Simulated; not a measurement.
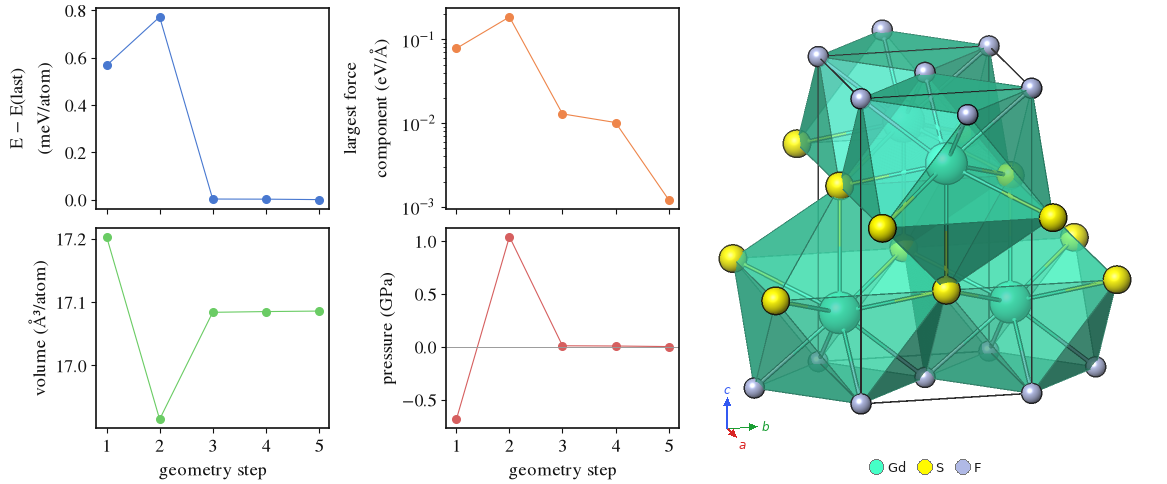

Beside the plot: the structure at the start.

History of a geometry optimisation. Atoms and cell relax. A closing SCF on a freshly chosen basis isn't drawn.

- system: GdSF (P4/nmm, 6 atoms in the cell)
- method: unnamed code, DFT PBE, scalar-relativistic, plane waves, PAW; cutoff 420 eV, 6×6×4 k-mesh, Gaussian smearing of 0.05 eV, collinear spins

How did the optimisation end?

Answer. The optimisation met its thresholds at geometry 5, counting the start as the first. The energy fell by about 0.57 meV/atom from the first step to the last. Step 2 went uphill and was rejected by the line search. The largest force component goes from about 0.078 eV/Å at the start to 1.2 × 10⁻³ eV/Å at the end, with a peak of 0.19 eV/Å at step 2.

Was the starting cell too large or too small?

Answer. The volume shrinks from 17.20 to 17.09 Å³ per atom (−0.7 %), overshooting to 16.92 at step 2, as the pressure goes from −0.69 GPa to about 0 GPa. The start was expanded.

The PBE cell relaxation behind this (6 atoms in its input) needed 45 s (wall time) on 8 threads (processor not recorded). The command was `dft run input.yaml --threads 8 --pin off --max-ram 12288MiB --backend cpu --events-out ev --progress --plain --runs-dir out`. The program was a development build.
